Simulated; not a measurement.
**Run report: TiPd, single-point calculation**

The run: single-point calculation of TiPd (Pm-3m, 2 atoms in the cell). Method and program: DFT, PBE, plane waves, PAW, no spin polarisation.

The structure derives from an entry of the Crystallography Open Database.

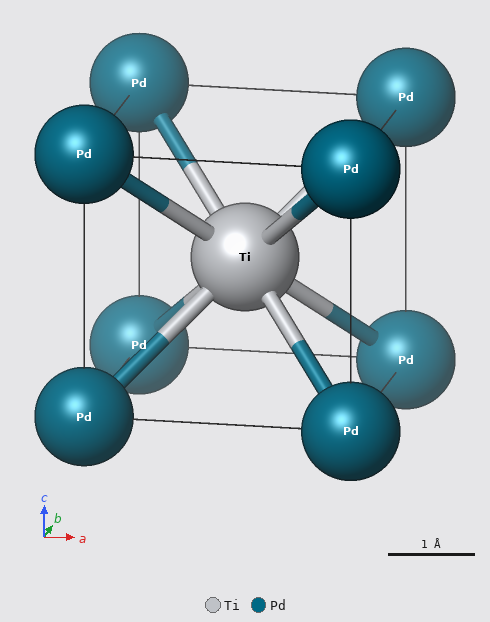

*The structure as given in the input (ball-and-stick view of the cell of the calculation, seen slightly off an axis). An atom can appear more than once, as a periodic image.*

Near neighbours in the periodic cell (some may lie outside the picture): Ti has 8 Pd at 2.75 Å; Pd has 8 Ti at 2.75 Å.

The input:
```yaml
crystal:
  lattice:
    - [3.1799989452, 0.0, 0.0]
    - [0.0, 3.1799989452, 0.0]
    - [0.0, 0.0, 3.1799989452]
  atoms:
    - { symbol: Ti, position: [0.5, 0.5, 0.5] }
    - { symbol: Pd, position: [0.0, 0.0, 0.0] }
basis:
  ecutwfc: "600 eV"
  ecutrho_ratio: 4
kpoints:
  mp_grid: { grid: [10, 10, 10] }
hamiltonian:
  xc: pbe
  pseudopotentials: { kind: paw, source: dft }
scf:
  occupations: { method: cold, width: 0.025 }
output:
  forces: true
  stress: true
  write_density: true
  write_potential: true
  elf: true
  volumetric_format: npy
```

Machine: 4 threads of Intel Xeon (Granite Rapids), 32 GiB of memory available, shared host.

Run as:
```bash
dft run input.yaml --threads 4 --pin off --max-ram 9216MiB --backend cpu --events-out ev --progress --plain --runs-dir out
```

What the program printed:
```
Warning: basis.ecutwfc = 600 eV is below the records' recommended 740 eV, and the density's cutoff is lower with it unless basis.ecutrho_ratio is high enough to keep the records' density cutoff: compare with a run at a higher cutoff
Warning: basis.ecutrho_ratio = 4 (ecutrho = 2400 eV) is below the records' recommended 2960 eV
Engine: dft, x86_64-unknown-linux-gnu
Pseudopotentials: kind: paw
Pseudopotential: Ti, paw, valence charge 12, recommended cutoff 740 eV (normal), Ti.paw
Pseudopotential: Pd, paw, valence charge 18, recommended cutoff 600 eV (normal), Pd.paw
Functional definition: PBE
  parameter kappa = 0.804
  parameter beta = 0.06672455060314922
  exchange = pbe_x(kappa = kappa, mu = beta*pi^2/3)
  correlation = pbe_c(beta = beta)
Crystal: 2 atoms, lattice volume = 32.157 Å³
Basis set: ecut = 600 eV, 1045 PW (Γ), exchange–correlation on 54×54×54 points (8 copies of the dense FFT grid, shifted against one another)
Bands: 19, of which v1, the nominal top of the filled ones, is band 15 counted from 1 (14 counted from 0)
Symmetry: 48 space group operations
Space group: Pm-3m (ITA 221), of the structure as read, at distance tolerance 3.2e-5 Å
k-points: 56 of 1000
Non-local potential: Ti, projectors of the file, l = 0: 2, l = 1: 2, l = 2: 2, l = 3: 1
Non-local potential: Pd, projectors of the file, l = 0: 3, l = 1: 3, l = 2: 2, l = 3: 2
PAW form: soft (Blöchl's): semilocal exchange-correlation on the pseudo side does not see the compensation charge
PAW one-centre angular grid: Ti, 590 points (default); XC on 64 Gauss nodes
PAW one-centre angular grid: Pd, 590 points (default); XC on 119 of its mesh's 427 points in the sphere
Initial density: superposition of atomic densities (chi_scale 0.1, normalization cell, long waves kept (reshape's long-wave potential 0.00 eV rms))
Initial wavefunctions: pseudopotential atomic-orbital guess
Functional: x = pbe(κ = 0.804, μ = 0.2195149727645171), c = pbe(β = 0.06672455060314922)
SCF iter   1: F=—  HF=-9480.877463 eV  |F-HF|=—  |Δ(HF+E_count)|=         —  Δρ=3.78e-1  dr2=7.03e1  ethr=3.10e-3  ⟨swp⟩=4.4  Hψ=4136  notcnv=0
preconditioner: auto → none  [metal: Δε(μ)=0.009 eV  Ē_g=3.968 eV  σ=0.025 eV  W_gap=0.21  n_scr=6 (ndim 8)  ℏωp=24.5 eV  f_vac=0.000  D(μ)=3.54/eV (n_scr^D=56)  sad-step TF]
SCF iter   2: F=—  HF=-9477.193444 eV  |F-HF|=—  |Δ(HF+E_count)|=    3.68e0  S|Δr|=    0.00e0  Δρ=2.52e-1  dr2=3.17e1  ethr=3.10e-3  ⟨swp⟩=2.0  Hψ=2448  notcnv=0  defer=17
SCF iter   3: F=—  HF=-9475.225818 eV  |F-HF|=—  |Δ(HF+E_count)|=    1.97e0  S|Δr|=    0.00e0  Δρ=8.77e-2  dr2=3.37e0  ethr=3.10e-3  ⟨swp⟩=2.4  Hψ=1953  notcnv=0  defer=17
SCF iter   4: F=—  HF=-9474.935610 eV  |F-HF|=—  |Δ(HF+E_count)|=   2.90e-1  S|Δr|=    0.00e0  Δρ=2.90e-2  dr2=4.09e-1  ethr=3.10e-3  ⟨swp⟩=2.0  Hψ=1936  notcnv=0  defer=9
SCF iter   5: F=—  HF=-9474.907329 eV  |F-HF|=—  |Δ(HF+E_count)|=   2.83e-2  S|Δr|=    0.00e0  Δρ=9.63e-3  dr2=3.44e-2  ethr=1.36e-3  ⟨swp⟩=2.0  Hψ=1445  notcnv=0  defer=14
SCF iter   6: F=—  HF=-9474.905537 eV  |F-HF|=—  |Δ(HF+E_count)|=   1.79e-3  S|Δr|=    0.00e0  Δρ=1.10e-3  dr2=2.06e-4  ethr=1.15e-4  ⟨swp⟩=2.0  Hψ=1495  notcnv=0  defer=14
SCF iter   7: F=—  HF=-9474.905523 eV  |F-HF|=—  |Δ(HF+E_count)|=   1.38e-5  S|Δr|=    0.00e0  Δρ=2.84e-4  dr2=9.29e-6  ethr=6.87e-7  ⟨swp⟩=2.0  Hψ=1479  notcnv=0  defer=14
SCF iter   8: F=—  HF=-9474.905537 eV  |F-HF|=—  |Δ(HF+E_count)|=   1.42e-5  S|Δr|=    0.00e0  Δρ=6.86e-5  dr2=8.48e-7  ethr=3.10e-8  ⟨swp⟩=2.0  Hψ=1449  notcnv=0  defer=14
SCF iter   9: F=—  HF=-9474.905537 eV  |F-HF|=—  |Δ(HF+E_count)|=   1.36e-7  S|Δr|=    0.00e0  Δρ=1.57e-5  dr2=1.11e-7  ethr=3.33e-10  ⟨swp⟩=8.7  Hψ=6234  notcnv=0
SCF iter  10: F=-9474.905537 eV  HF=-9474.905537 eV  |F-HF|=8.80e-9  |Δ(HF+E_count)|=   1.69e-8  S|Δr|=    0.00e0  Δρ=4.03e-6  dr2=9.46e-9  ethr=3.33e-10  ⟨swp⟩=7.3  Hψ=5981  notcnv=0
SCF 1 converged in 10 iterations: F = -9474.905537 eV  dr2 = 9.46e-9
  greatest PAW one-centre occupation: 0.996 electrons in one spin orbital (limit 2), on the Pd atom at site 1 (counted from 0), in its partial waves of l = 0
```

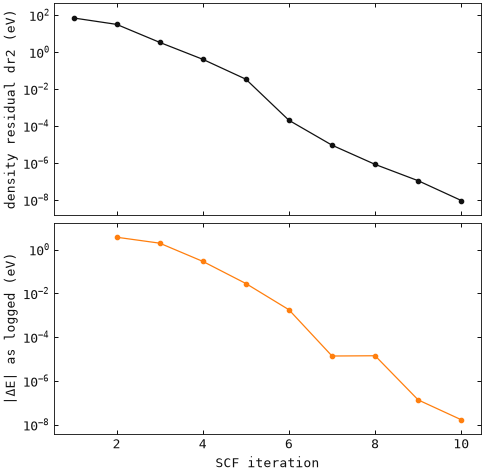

*Convergence of the self-consistent field: density residual dr2 and size of the energy change against the SCF iteration.*

The residual falls at every step.

```
SCF converged after 10 iterations
Stability not checked: this state was not tested for a lower state beside it, because cold or Methfessel-Paxton smearing, or corrected tetrahedra, fill the levels in a way that the test cannot read (fill_not_monotonic; see scf.lower_state_search)
Free energy (F): -9474.905537 eV
Harris-Foulkes:  -9474.905537 eV  (|F-HF|=8.80e-9)
Internal energy: -9474.905605 eV  (E = F + TS)
E sigma→0 (E₀):  -9474.905560 eV
Entropy (-TS):   0.000068 eV (0.034 meV/atom)
Fermi energy:    16.565041 eV
--- Per-component energies (eV) ---
  E_band       = -341.041600
  E_kinetic    = 1254.677286
  E_local      = -4450.343856  (includes V_loc(G=0)·N_el)
  E_nonlocal   = 1465.229149
  E_hartree    = 1238.302985
  E_xc         = -415.103788
  E_vxc        = -518.203792  (∫ρ·V_xc dr)
  E_paw        = -4776.910630  (= ΣΔE_a)
  E_vpaw       = -569.004403  (= ΣTr[D̂ρ^β])
  E_aug_tail   = -0.000010  (compensation charges beyond the density's cutoff)
  E_ewald      = -3790.756742
  E_smearing   = 0.000068  (= −TS)
  E_closure    = 0.000000  (closes the sum)
  Σ components = -9474.905537   (vs F -9474.905537, Δ=0.00e0)
--- Forces (eV/Å), atoms counted from 1 ---
  atom   1  Ti     0.00000000     0.00000000    -0.00000000
  atom   2  Pd    -0.00000000     0.00000000    -0.00000000
  max |Σ_I F_I| component: 9.66e-29 eV/Å
--- Stress (GPa, compression-positive) ---
       -0.570607       0.000000       0.000000
        0.000000      -0.570607       0.000000
        0.000000       0.000000      -0.570607
  P = ⅓ Tr σ = -0.5706 GPa (-5.706 kbar)
--- Band table (eV; the first three rows and the last of 56) ---
  k-point 0: bands = ["-68.5108", "-40.9821", "-34.2030", "-34.2030", "-34.2030", "-17.1401", "-17.1401", "-17.1401", "9.2895", "11.4925", "11.4925", "13.5804", "13.5804", "13.5804", "17.0047", "17.0047", "18.6526", "18.6526", "18.6526"]
  k-point 1: bands = ["-68.5106", "-40.9810", "-34.2067", "-34.2026", "-34.2026", "-17.1555", "-17.1394", "-17.1394", "9.4694", "11.5591", "11.5958", "13.5496", "13.5496", "13.6137", "16.8991", "17.0419", "18.4207", "18.4207", "18.5990"]
  k-point 2: bands = ["-68.5100", "-40.9782", "-34.2164", "-34.2016", "-34.2016", "-17.1957", "-17.1375", "-17.1375", "9.9833", "11.7461", "11.8809", "13.4710", "13.4710", "13.7041", "16.6094", "17.1056", "17.9103", "17.9103", "18.4559"]
  k-point 55: bands = ["-68.5039", "-40.9420", "-34.2378", "-34.2378", "-34.2378", "-17.2660", "-17.2660", "-17.2660", "12.2360", "12.2360", "12.2360", "14.7000", "14.7000", "14.8956", "14.8956", "14.8956", "18.8520", "18.8520", "23.3669"]
```

File v_z.tsv:
```
# z_ang	v_es[eV]	v_tot[eV]
# format = dft-planar-average/11
# xc	pbe
# density_cutoff_ev	2400
# datasets	Ti=:simpson_from_first_knot:soft	Pd=:simpson_from_first_knot:soft
# lattice	3.179998945	0.000000000	0.000000000
# lattice	0.000000000	3.179998945	0.000000000
# lattice	0.000000000	0.000000000	3.179998945
# sites	2
# site	22	1.589999473	1.589999473	1.589999473
# site	46	0.000000000	0.000000000	0.000000000
0.000000	-6.852703e0	-2.077706e1
0.117778	-5.728599e0	-1.955539e1
0.235555	-2.595481e0	-1.614892e1
0.353333	1.781501e0	-1.135085e1
0.471111	6.200589e0	-6.360117e0
0.588889	9.469353e0	-2.456926e0
0.706666	1.113541e1	-2.567018e-1
0.824444	1.150636e1	4.086645e-1
0.942222	1.085223e1	-2.757169e-1
1.060000	9.121162e0	-2.300992e0
1.177777	6.256564e0	-5.560786e0
1.295555	2.712934e0	-9.456608e0
1.413333	-5.659915e-1	-1.298265e1
1.531111	-2.546030e0	-1.507904e1
1.648888	-2.546030e0	-1.507904e1
1.766666	-5.659915e-1	-1.298265e1
1.884444	2.712934e0	-9.456608e0
2.002222	6.256564e0	-5.560786e0
2.119999	9.121162e0	-2.300992e0
2.237777	1.085223e1	-2.757169e-1
2.355555	1.150636e1	4.086645e-1
2.473333	1.113541e1	-2.567018e-1
2.591110	9.469353e0	-2.456926e0
2.708888	6.200589e0	-6.360117e0
2.826666	1.781501e0	-1.135085e1
2.944443	-2.595481e0	-1.614892e1
3.062221	-5.728599e0	-1.955539e1
```

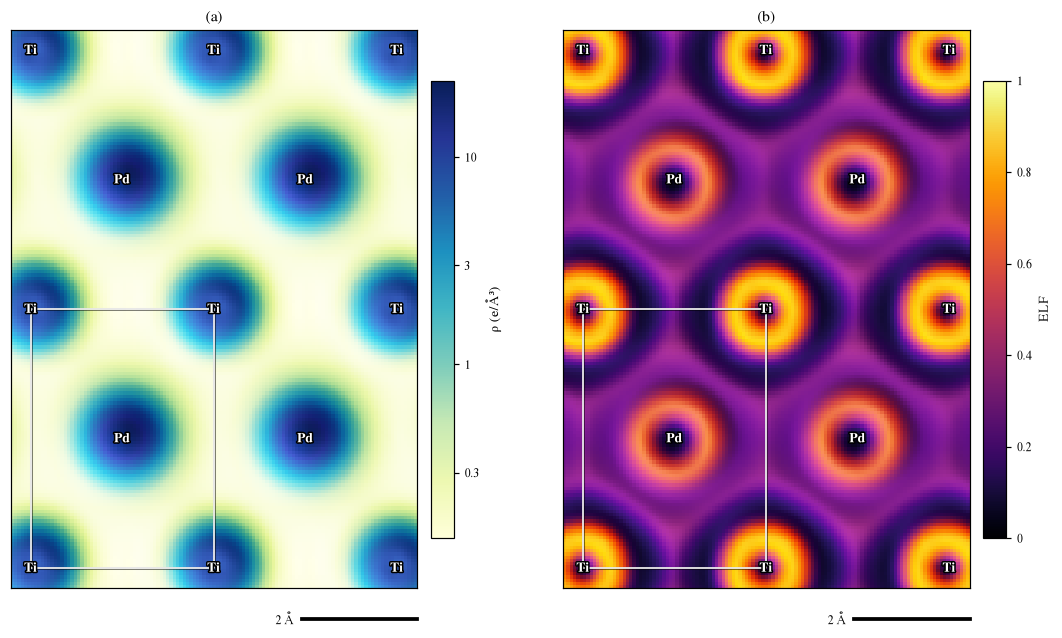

*(a) valence charge density (pseudo); (b) ELF on the (101) plane of the conventional cell.*

Ti–Pd (2.75 Å): ρ at the midpoint is about 0.27 e/Å³; the ELF is about 0.25 at the midpoint. Away from the nuclei the density in this plane falls to 0.14 e/Å³ at its lowest. The strong features right at Ti and Pd lie inside the PAW spheres (semicore, d or f shells) and say nothing about bonding. In a PAW calculation such maps are meaningful between the atoms, not at the nuclei.

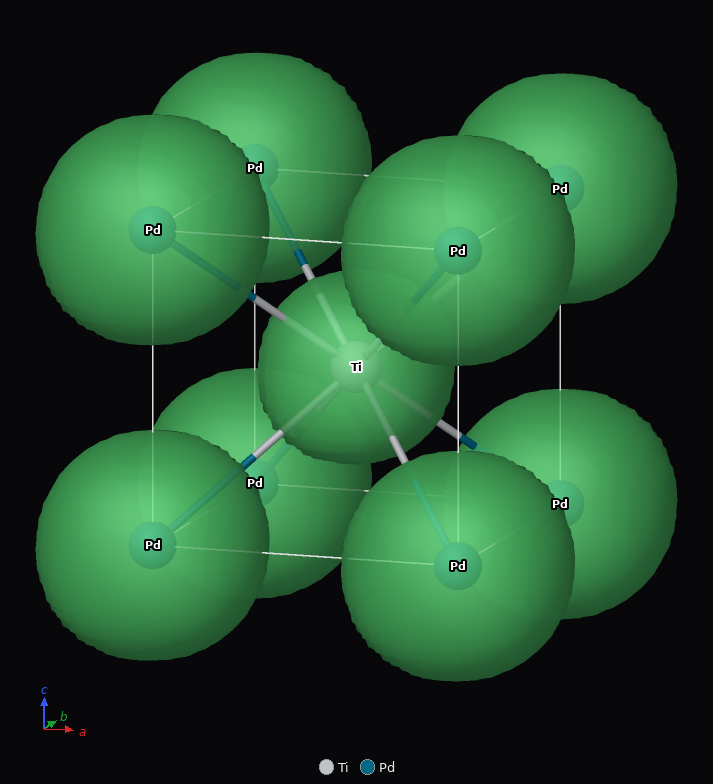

*Isosurface of the valence pseudo-density at 0.4 e/Å³ (green), seen slightly off an axis. Sticks mark near contacts. The outline is the cell set on symmetry axes.*

At this value the density breaks into separate islands; it holds about 85 % of the electrons treated as valence (semicore included). It is pinched off along the Ti–Pd (2.75 Å) contacts. On the grid the lowest density along these lines, outside the cores, is 0.25 e/Å³ (Ti–Pd, 2.75 Å).

Key numbers:

```tsv
quantity	value
outcome	converged
space group (tolerance 0.01 Å)	Pm-3m (221)
electrons treated	30
free energy	−9474.9055 eV
Fermi energy	16.565 eV
pressure	−0.57 GPa
largest force (length of the vector)	under 0.001 eV/Å
wall time	0.87 s (CPU time 2.8 s)
peak memory	0.42 GiB
```

Notes:

Settings chosen away from the usual ones: scf.occupations.method = "cold", scf.occupations.width = 0.025, hamiltonian.pseudopotentials = {"kind": "paw", "source": "dft"}, basis.ecutwfc = "600 eV". Warnings of the run: the cutoff is below the recommended one.
